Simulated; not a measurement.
**Single-point calculation, with input and output: CuO**

- system: CuO (Cccm, 4 atoms in the cell)
- method: DFT PBE+U, scalar-relativistic, plane waves, PAW, Ueff = 4 eV on Cu d, spin-polarised

The structure derives from an entry of the Crystallography Open Database. Figures and captions count atoms from 1; the log counts them from 0 in places.

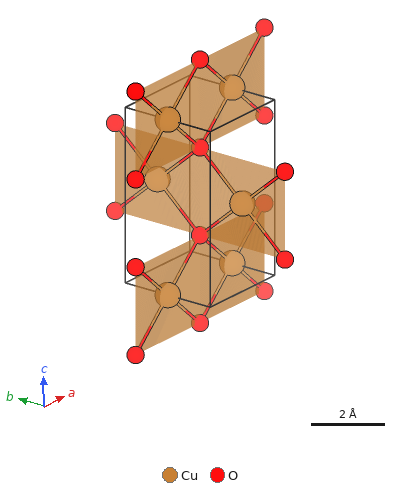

Figure 1. The structure as given in the input (polyhedral view of the cell of the calculation, seen at an oblique angle; polyhedra are completed across the faces of the cell).

Input
```yaml
crystal:
  lattice:
    - [2.0872091954, -2.0760605409, 0.1652846499]
    - [2.0872091954, 2.0760605409, 0.1652846499]
    - [-0.4124906598, 0.0, 5.2015957526]
  atoms:
    - { symbol: Cu, position: [0.0, 0.5, 0.0], spin: 1.0 }
    - { symbol: Cu, position: [0.5, 0.0, 0.5], spin: -1.0 }
    - { symbol: O, position: [0.5000352666, 0.4999647334, 0.25] }
    - { symbol: O, position: [0.4999647334, 0.5000352666, 0.75] }
basis:
  ecutwfc: 420
  ecutrho_ratio: 4
kpoints:
  mp_grid: { grid: [5, 5, 3] }
hamiltonian:
  xc: pbe
  hubbard: { sites: [{ species: Cu, l: d, u_eff: 4.0 }] }
scf:
  occupations: { method: gaussian, width: 0.05 }
output:
  forces: true
  stress: true
  eigenvalues: true
  populations: true
  hubbard: { sites: [{ species: Cu, l: d }] }
magnetization:
  spin_polarized: true
```

Run on 4 threads of Intel Xeon @ 2.50GHz (Skylake/Cascade Lake), 189 GiB of memory available, shared host.

Run as:
```bash
dft run input.yaml --threads 4 --pin off --max-ram 10240MiB --backend cpu --events-out ev --progress --plain --runs-dir out
```

Output
```
Cu: projections on atomic orbitals take those of the free atom [Ne] 3s2 3p6 3d10 4s1, of charge +0.00 (hamiltonian.pseudopotentials.projection_atoms); the dataset's partial waves leave at most 2.0e-6 of an orbital's norm unspanned inside its sphere
O: projections on atomic orbitals take those of the free atom [He] 2s2 2p4, of charge +0.00 (hamiltonian.pseudopotentials.projection_atoms); the dataset's partial waves leave at most 1.9e-8 of an orbital's norm unspanned inside its sphere
Engine: dft, x86_64-unknown-linux-gnu
Pseudopotentials: kind: paw
Pseudopotential: Cu, paw, valence charge 19, recommended cutoff 420 eV (normal), Cu.paw
Pseudopotential: O, paw, valence charge 6, recommended cutoff 420 eV (normal), O.paw
Functional definition: PBE
  parameter kappa = 0.804
  parameter beta = 0.06672455060314922
  exchange = pbe_x(kappa = kappa, mu = beta*pi^2/3)
  correlation = pbe_c(beta = beta)
Crystal: 4 atoms, lattice volume = 45.362 Å³
Basis set: ecut = 420 eV, 845 PW (Γ), exchange–correlation on 40×40×72 points (8 copies of the dense FFT grid, shifted against one another)
Bands: 32, of which v1, the nominal top of the filled ones, is band 25 counted from 1 (24 counted from 0)
Symmetry: 2 space group operations
Space group: P-1 (ITA 2), of the structure as read, at distance tolerance 3.6e-5 Å
Magnetic group: BNS 15.89 (UNI 96), of the structure as read, at distance tolerance 3.6e-5 Å
k-points: 38 of 75
Non-local potential: Cu, projectors of the file, l = 0: 3, l = 1: 2, l = 2: 3, l = 3: 1
Non-local potential: O, projectors of the file, l = 0: 2, l = 1: 2, l = 2: 1
PAW form: soft (Blöchl's): semilocal exchange-correlation on the pseudo side does not see the compensation charge
PAW one-centre angular grid: Cu, 590 points (default); XC on 64 Gauss nodes
PAW one-centre angular grid: O, 110 points (default); XC on 64 Gauss nodes
Initial density: superposition of atomic densities (chi_scale 0.1, normalization cell, long waves kept (reshape's long-wave potential 0.00 eV rms))
Starting moments: Σ|m| = 2 μB on 2 of 4 sites
Starting magnetic order: altermagnet, d-wave, bulk spin-momentum locking; spin-degenerate plane through Γ normal to [1 -1 0] of the run's lattice
Initial wavefunctions: pseudopotential atomic-orbital guess
Functional: x = pbe(κ = 0.804, μ = 0.2195149727645171), c = pbe(β = 0.06672455060314922)
iter 1 solved again at ethr=2.55e-3 eV; its pass at ethr=3.10e-3 eV (dr2=1.28e0 eV) is discarded
SCF iter   1: F=—  HF=-14380.125883 eV  |F-HF|=—  |Δ(HF+E_count)|=         —  Δρ=8.99e-2 (↑8.99e-2 ↓8.99e-2)  dr2=1.29e0  dr2_m=2.88e0  M=-0.000 μB ∫|m|=0.438 μB  β_m=0.30  ethr=2.55e-3  ⟨swp⟩=1.3  Hψ=11752  notcnv=0
preconditioner: auto → none  [insulator: Δε(μ)=0.137 eV  Ē_g=13.750 eV  σ=0.050 eV  W_gap=0.65  n_scr=16 (ndim 8)  ℏωp=32.1 eV  f_vac=0.013  D(μ)=2.81/eV (n_scr^D=36)  ε∞_Penn≈6.5]
SCF iter   2: F=—  HF=-14380.407559 eV  |F-HF|=—  |Δ(HF+E_count)|=   2.82e-1  Δρ=5.49e-2 (↑5.49e-2 ↓5.49e-2)  dr2=8.66e-1  dr2_m=8.60e-1  M=-0.000 μB ∫|m|=0.721 μB  β_m=0.30  ethr=2.55e-3  ⟨swp⟩=2.5  Hψ=3934  notcnv=0
SCF iter   3: F=—  HF=-14380.519230 eV  |F-HF|=—  |Δ(HF+E_count)|=   1.12e-1  Δρ=3.79e-2 (↑3.79e-2 ↓3.79e-2)  dr2=1.02e-1  dr2_m=5.08e-1  M=0.000 μB ∫|m|=0.671 μB  β_m=0.30  ethr=1.73e-3  ⟨swp⟩=2.9  Hψ=4200  notcnv=0  defer=156
SCF iter   4: F=—  HF=-14380.723694 eV  |F-HF|=—  |Δ(HF+E_count)|=   2.04e-1  Δρ=2.43e-2 (↑2.43e-2 ↓2.43e-2)  dr2=7.58e-3  dr2_m=2.43e-1  M=0.000 μB ∫|m|=0.685 μB  β_m=0.30  ethr=2.04e-4  ⟨swp⟩=2.4  Hψ=3890  notcnv=0  defer=156
SCF iter   5: F=—  HF=-14380.771260 eV  |F-HF|=—  |Δ(HF+E_count)|=   4.76e-2  Δρ=1.48e-2 (↑1.48e-2 ↓1.48e-2)  dr2=8.33e-3  dr2_m=8.84e-2  M=-0.000 μB ∫|m|=0.750 μB  β_m=0.30  ethr=1.52e-5  ⟨swp⟩=2.0  Hψ=3338  notcnv=0  defer=156
SCF iter   6: F=—  HF=-14380.801409 eV  |F-HF|=—  |Δ(HF+E_count)|=   3.01e-2  Δρ=9.42e-3 (↑9.42e-3 ↓9.35e-3)  dr2=3.10e-3  dr2_m=3.57e-2  M=0.000 μB ∫|m|=0.788 μB  β_m=1.00  ethr=1.52e-5  ⟨swp⟩=2.0  Hψ=3848  notcnv=0  defer=156
SCF iter   7: F=—  HF=-14380.820582 eV  |F-HF|=—  |Δ(HF+E_count)|=   1.92e-2  Δρ=5.34e-3 (↑5.34e-3 ↓5.04e-3)  dr2=3.56e-3  dr2_m=1.01e-2  M=-0.001 μB ∫|m|=0.903 μB  β_m=1.00  ethr=6.21e-6  ⟨swp⟩=2.0  Hψ=4577  notcnv=0  defer=156
SCF iter   8: F=—  HF=-14380.843194 eV  |F-HF|=—  |Δ(HF+E_count)|=   2.26e-2  Δρ=5.32e-3 (↑5.31e-3 ↓5.32e-3)  dr2=1.53e-2  dr2_m=7.33e-3  M=-0.000 μB ∫|m|=0.991 μB  β_m=1.00  ethr=6.21e-6  ⟨swp⟩=2.0  Hψ=2472  notcnv=0  defer=156
SCF iter   9: F=—  HF=-14380.864757 eV  |F-HF|=—  |Δ(HF+E_count)|=   2.16e-2  Δρ=7.55e-3 (↑7.50e-3 ↓7.55e-3)  dr2=4.68e-2  dr2_m=1.01e-2  M=-0.000 μB ∫|m|=1.091 μB  β_m=1.00  ethr=6.21e-6  ⟨swp⟩=1.0  Hψ=2298  notcnv=0  defer=156
SCF iter  10: F=—  HF=-14380.888008 eV  |F-HF|=—  |Δ(HF+E_count)|=   2.33e-2  Δρ=1.02e-2 (↑9.92e-3 ↓1.02e-2)  dr2=9.58e-2  dr2_m=1.42e-2  M=-0.001 μB ∫|m|=1.212 μB  β_m=1.00  ethr=6.21e-6  ⟨swp⟩=1.0  Hψ=2480  notcnv=0  defer=156
SCF iter  11: F=—  HF=-14380.915586 eV  |F-HF|=—  |Δ(HF+E_count)|=   2.76e-2  Δρ=1.26e-2 (↑1.22e-2 ↓1.26e-2)  dr2=1.71e-1  dr2_m=1.52e-2  M=0.001 μB ∫|m|=1.338 μB  β_m=1.00  ethr=6.21e-6  ⟨swp⟩=1.6  Hψ=2909  notcnv=0  defer=156
SCF iter  12: F=—  HF=-14380.957158 eV  |F-HF|=—  |Δ(HF+E_count)|=   4.16e-2  Δρ=1.59e-2 (↑1.56e-2 ↓1.59e-2)  dr2=3.08e-1  dr2_m=1.51e-2  M=0.001 μB ∫|m|=1.458 μB  β_m=1.00  ethr=6.21e-6  ⟨swp⟩=2.8  Hψ=3957  notcnv=0  defer=156
SCF iter  13: F=—  HF=-14380.996225 eV  |F-HF|=—  |Δ(HF+E_count)|=   3.91e-2  Δρ=1.72e-2 (↑1.71e-2 ↓1.72e-2)  dr2=4.10e-1  dr2_m=4.92e-3  M=0.000 μB ∫|m|=1.515 μB  β_m=1.00  ethr=6.21e-6  ⟨swp⟩=1.8  Hψ=2645  notcnv=0  defer=156
SCF iter  14: F=—  HF=-14381.036595 eV  |F-HF|=—  |Δ(HF+E_count)|=   4.04e-2  Δρ=1.93e-2 (↑1.93e-2 ↓1.93e-2)  dr2=5.29e-1  dr2_m=3.32e-3  M=0.000 μB ∫|m|=1.556 μB  β_m=1.00  ethr=6.21e-6  ⟨swp⟩=1.7  Hψ=2637  notcnv=0  defer=154
SCF iter  15: F=—  HF=-14381.068090 eV  |F-HF|=—  |Δ(HF+E_count)|=   3.15e-2  Δρ=2.11e-2 (↑2.10e-2 ↓2.11e-2)  dr2=6.35e-1  dr2_m=2.28e-3  M=0.000 μB ∫|m|=1.589 μB  β_m=0.30  ethr=6.21e-6  ⟨swp⟩=1.1  Hψ=2349  notcnv=0  defer=154
Mixer restart at iter 15: flushing history
spin-set hold released at iteration 15 (site moments contracting): the magnetisation degrees of freedom join the quasi-Newton model from the next iteration; the mixer history was flushed
SCF iter  16: F=—  HF=-14380.994863 eV  |F-HF|=—  |Δ(HF+E_count)|=   7.32e-2  Δρ=1.48e-2 (↑1.43e-2 ↓1.48e-2)  dr2=1.51e-1  dr2_m=3.19e-2  M=-0.000 μB ∫|m|=1.454 μB  β_m=0.25  ethr=6.21e-6  ⟨swp⟩=3.8  Hψ=6378  notcnv=0  defer=154
SCF iter  17: F=—  HF=-14380.960450 eV  |F-HF|=—  |Δ(HF+E_count)|=   3.44e-2  Δρ=4.46e-3 (↑4.46e-3 ↓4.37e-3)  dr2=7.22e-3  dr2_m=4.16e-3  M=0.000 μB ∫|m|=1.510 μB  β_m=0.47  ethr=6.21e-6  ⟨swp⟩=2.2  Hψ=5302  notcnv=0  defer=174
SCF iter  18: F=—  HF=-14380.962223 eV  |F-HF|=—  |Δ(HF+E_count)|=   1.77e-3  Δρ=1.88e-3 (↑1.10e-3 ↓1.88e-3)  dr2=1.25e-3  dr2_m=4.87e-4  M=-0.000 μB ∫|m|=1.507 μB  β_m=0.42  ethr=6.21e-6  ⟨swp⟩=2.0  Hψ=4583  notcnv=0  defer=174
SCF iter  19: F=—  HF=-14380.962130 eV  |F-HF|=—  |Δ(HF+E_count)|=   9.26e-5  Δρ=1.15e-3 (↑1.15e-3 ↓3.06e-4)  dr2=6.07e-4  dr2_m=1.28e-4  M=0.000 μB ∫|m|=1.508 μB  β_m=0.36  ethr=2.51e-6  ⟨swp⟩=2.0  Hψ=4007  notcnv=0  defer=174
SCF iter  20: F=—  HF=-14380.962063 eV  |F-HF|=—  |Δ(HF+E_count)|=   6.67e-5  Δρ=5.99e-4 (↑2.88e-4 ↓5.99e-4)  dr2=9.74e-5  dr2_m=6.74e-5  M=-0.000 μB ∫|m|=1.509 μB  β_m=0.46  ethr=1.21e-6  ⟨swp⟩=2.0  Hψ=2966  notcnv=0  defer=174
SCF iter  21: F=—  HF=-14380.962087 eV  |F-HF|=—  |Δ(HF+E_count)|=   2.32e-5  Δρ=7.57e-5 (↑7.57e-5 ↓6.12e-5)  dr2=8.96e-7  dr2_m=1.73e-6  M=0.000 μB ∫|m|=1.510 μB  β_m=0.49  ethr=1.95e-7  ⟨swp⟩=2.0  Hψ=3247  notcnv=0  defer=174
SCF iter  22: F=—  HF=-14380.962088 eV  |F-HF|=—  |Δ(HF+E_count)|=   1.26e-6  Δρ=4.15e-5 (↑3.09e-5 ↓4.15e-5)  dr2=5.32e-7  dr2_m=3.17e-7  M=-0.000 μB ∫|m|=1.509 μB  β_m=0.75  ethr=1.79e-9  ⟨swp⟩=2.0  Hψ=4001  notcnv=0  defer=174
iter 23 did not close the SCF: its close was put off for a magnetic moment that had not settled (scf_convergence_deferred on its scf_iter line)
SCF iter  23: F=-14380.962088 eV  HF=-14380.962088 eV  |F-HF|=4.57e-8  |Δ(HF+E_count)|=   3.77e-7  Δρ=1.02e-5 (↑1.02e-5 ↓6.77e-6)  dr2=5.11e-8  dr2_m=1.59e-8  M=0.000 μB ∫|m|=1.509 μB  β_m=0.85  ethr=2.00e-10  ⟨swp⟩=7.4  Hψ=10243  notcnv=0
SCF iter  24: F=-14380.962088 eV  HF=-14380.962088 eV  |F-HF|=1.42e-8  |Δ(HF+E_count)|=  4.89e-10  Δρ=4.09e-6 (↑1.99e-6 ↓4.09e-6)  dr2=1.19e-8  dr2_m=1.09e-9  M=-0.000 μB ∫|m|=1.509 μB  ethr=1.02e-10  ⟨swp⟩=2.0  Hψ=7605  notcnv=0
SCF 1 converged in 24 iterations: F = -14380.962088 eV  dr2 = 1.19e-8
  greatest PAW one-centre occupation: 1.000 electrons in one spin orbital (limit 2), on the Cu atom at site 1 (counted from 0), in its partial waves of l = 0
```

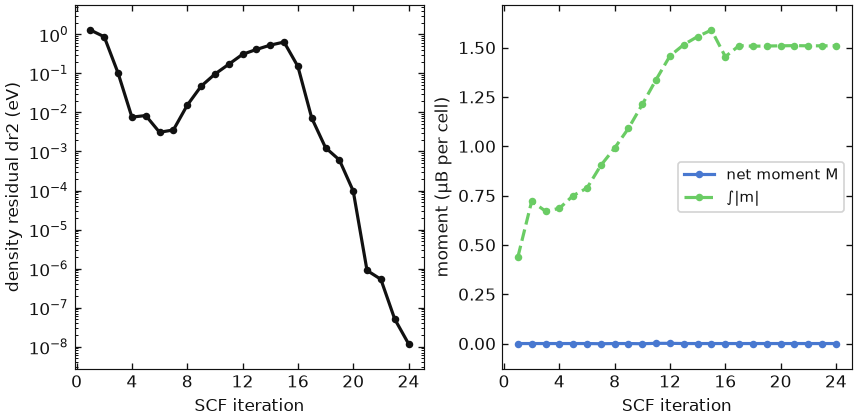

Figure 2. Convergence of the self-consistent field: density residual dr2 and magnetic moment against the SCF iteration. The residual falls unevenly and jumps up by a factor of two or more 3 times on the way down. The net moment stays at 0.0 μB per cell.

```
SCF converged after 24 iterations
Magnetization: -0.0000 μB (25.0000 up, 25.0000 down)
Absolute magnetization: 1.4966 μB (∫|ρ↑−ρ↓|, with the PAW one-centre terms)
Spin contamination: 0.8624 ħ² per cell (⟨S²⟩ above its minimum at these occupations)
Per-site moments (μB) at R_I (Å): [(0.54446268696618, 0.8120193675079621), (-0.5444641291808269, 0.8120193675079622), (4.040878765611184e-7, 0.8120193675079622), (4.040878766636566e-7, 0.8120193675079621)]
Free energy (F): -14380.962088 eV
Harris-Foulkes:  -14380.962088 eV  (|F-HF|=1.42e-8)
Internal energy: -14380.962088 eV  (E = F + TS)
E sigma→0 (E₀):  -14380.962088 eV
Entropy (-TS):   -0.000001 eV (-0.000 meV/atom)
Fermi energy:    10.266783 eV
--- Per-component energies (eV) ---
  E_band       = -980.055140
  E_kinetic    = 940.549605
  E_local      = -10231.051129  (includes V_loc(G=0)·N_el)
  E_nonlocal   = 875.094126
  E_hartree    = 4424.769626
  E_xc         = -322.862907
  E_vxc        = -414.319649  (∫ρ·V_xc dr)
  E_hubbard    = 1.340492  (on-site DFT+U / exact-exchange correction)
  E_vhub       = -34.838142  (the Hubbard potential's part of the band-sum identity)
  E_paw        = -3636.950312  (= ΣΔE_a)
  E_vpaw       = -965.031028  (= ΣTr[D̂ρ^β])
  E_aug_tail   = 0.005593  (compensation charges beyond the density's cutoff)
  E_ewald      = -6431.857183
  E_smearing   = -0.000001  (= −TS)
  E_closure    = 0.000000  (closes the sum)
  Σ components = -14380.962088   (vs F -14380.962088, Δ=0.00e0)
--- Forces (eV/Å), atoms counted from 1 ---
  atom   1  Cu     0.00000000     0.00000000     0.00000000
  atom   2  Cu     0.00000000     0.00000000     0.00000000
  atom   3  O     -0.00000121     0.00006128     0.00001527
  atom   4  O      0.00000121    -0.00006128    -0.00001527
  max |Σ_I F_I| component: 0.00e0 eV/Å
--- Stress (GPa, compression-positive) ---
       -0.581729      -0.000038      -0.048555
       -0.000038      -0.540500      -0.000003
       -0.048555      -0.000003       0.027036
  P = ⅓ Tr σ = -0.3651 GPa (-3.651 kbar)
--- Band table (eV; the first three rows and the last of 76) ---
  k-point 0 ↑: bands = ["-102.7213", "-101.9863", "-60.3724", "-60.3616", "-59.4888", "-59.4297", "-59.4155", "-59.2428", "-9.0134", "-7.7134", "2.0755", "3.4235", "5.0086", "5.0572", "5.2333", "5.6078", "5.9367", "6.1014", "6.3075", "6.6206", "6.9936", "7.2402", "7.4651", "8.1631", "10.1332", "11.5580", "11.5966", "16.5328", "17.5583", "23.6589", "24.7098", "24.7716"]
  k-point 1 ↑: bands = ["-102.7212", "-101.9862", "-60.3724", "-60.3616", "-59.4888", "-59.4297", "-59.4155", "-59.2428", "-8.7326", "-8.0906", "2.9635", "3.4552", "4.5986", "5.2062", "5.2520", "5.5774", "5.7225", "5.9399", "5.9680", "6.3040", "6.8825", "7.2004", "7.9625", "8.1545", "9.6931", "11.2882", "12.8234", "14.7139", "20.1413", "23.4336", "24.0250", "25.1516"]
  k-point 2 ↑: bands = ["-102.7212", "-101.9861", "-60.3722", "-60.3614", "-59.4920", "-59.4336", "-59.4151", "-59.2426", "-8.8226", "-7.6507", "2.4159", "3.4817", "4.7477", "4.7611", "5.3215", "5.6844", "5.8452", "5.8891", "6.1329", "6.5269", "6.5720", "7.1518", "7.7391", "8.1201", "10.0650", "11.1583", "12.8407", "16.5822", "17.8192", "21.4021", "23.4235", "25.1013"]
  k-point 37 ↓: bands = ["-102.7208", "-101.9858", "-60.3755", "-60.3606", "-59.4967", "-59.4396", "-59.4142", "-59.2455", "-8.1401", "-7.7416", "3.3741", "3.7865", "3.9120", "4.5548", "5.0055", "5.6448", "5.7434", "5.8937", "5.9815", "6.4692", "6.8238", "7.1872", "7.3328", "7.6896", "9.2246", "10.6826", "14.9033", "15.6894", "19.4120", "20.6358", "22.0720", "22.9216"]
Occupation matrices written to [file]
--- Löwdin populations: 4 sites ---
  site symbol       q [e]    m [muB]
     0     Cu     17.9680     0.4869
     1     Cu     17.9680    -0.4869
     2      O      6.9203     0.0000
     3      O      6.9203     0.0000
  spilling = 0.004468 (of n_electrons = 50.000000)
--- Occupation matrices: 2 shells (run DFT+U table (all-electron-ortho-atomic); ε = 1.08e-3) ---
  Cu0 d_3D: site group Ci (-1)
  Cu0 d_3D up     Tr n = 4.9447  λ = 0.976 0.984 0.994 0.995 0.996  [xy 0.86 Ag(1.00) | yz 0.50 Ag(1.00) | 3× x2-y2 0.33 Ag(1.00)]
  Cu0 d_3D dn     Tr n = 4.4351  λ = 0.468 0.973 0.997 0.998 0.999  [yz 0.49 Ag(1.00) | xy 0.85 Ag(1.00) | z2 0.84 Ag(1.00) | 2× x2-y2 0.50 Ag(1.00)]
  Cu1 d_3D: site group Ci (-1)
  Cu1 d_3D up     Tr n = 4.4351  λ = 0.468 0.973 0.997 0.998 0.999  [yz 0.49 Ag(1.00) | xy 0.85 Ag(1.00) | z2 0.84 Ag(1.00) | 2× x2-y2 0.50 Ag(1.00)]
  Cu1 d_3D dn     Tr n = 4.9447  λ = 0.976 0.984 0.994 0.995 0.996  [xy 0.86 Ag(1.00) | yz 0.50 Ag(1.00) | 3× x2-y2 0.33 Ag(1.00)]
  Tr n, λ and their labels are of the run-group-symmetrised matrices; stabiliser: 4 of 8 elements of G0×{1,Θ} (closed), max defect 2.6e-6 at τ = 2.3e-4
```

File populations.tsv
```
# site	symbol	l	j	q_up	q_dn
# orbitals = lowdin
# n_electrons = 50.000000
# spilling = 0.004468
# projection_atom_Cu: [Ne] 3s2 3p6 3d10 4s1
# projection_atom_O: [He] 2s2 2p4
0	Cu	0_3S	-	0.998806	0.998836
0	Cu	0_4S	-	0.282864	0.299985
0	Cu	1_3P	-	2.999231	2.999375
0	Cu	2_3D	-	4.946541	4.442353
1	Cu	0_3S	-	0.998836	0.998806
1	Cu	0_4S	-	0.299989	0.282868
1	Cu	1_3P	-	2.999375	2.999231
1	Cu	2_3D	-	4.442351	4.946540
2	O	0_2S	-	0.920615	0.920614
2	O	1_2P	-	2.539538	2.539538
3	O	0_2S	-	0.920615	0.920614
3	O	1_2P	-	2.539538	2.539538
```

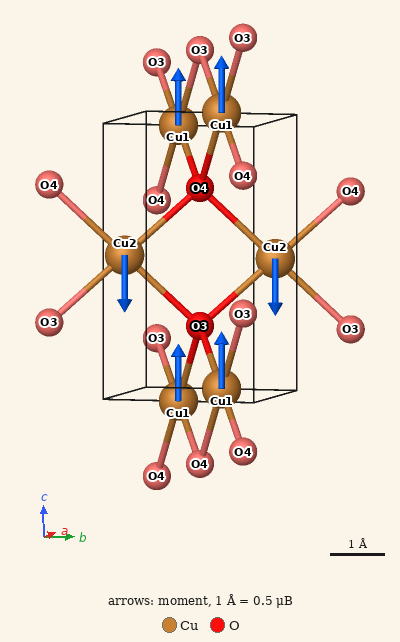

Figure 3. Magnetic moments of the sites as blue arrows (ball-and-stick view of the cell of the calculation, seen at an oblique angle; neighbours outside the cell are drawn fainter; atoms are numbered from 1 in the order of the input); small moments hardly show. The run is collinear, so the axis drawn is arbitrary. Site moments: Cu2 (−0.54 μB); Cu1 (0.54 μB). They are counted near the atoms and needn't add up to the moment of the cell.

Summary

| quantity | value |
| --- | --- |
| outcome | converged |
| space group (tolerance 0.01 Å) | Cccm (66) |
| electrons treated | 50 |
| free energy | −14380.9621 eV |
| Fermi energy | 10.267 eV |
| gap on the k-point mesh | 0.28 eV |
| net moment of the cell | 0.00 μB |
| integrated absolute moment | 1.50 μB |
| pressure | −0.37 GPa |
| largest force (length of the vector) | under 0.001 eV/Å |
| wall time | 11 s (CPU time 30 s) |
| peak memory | 0.47 GiB |
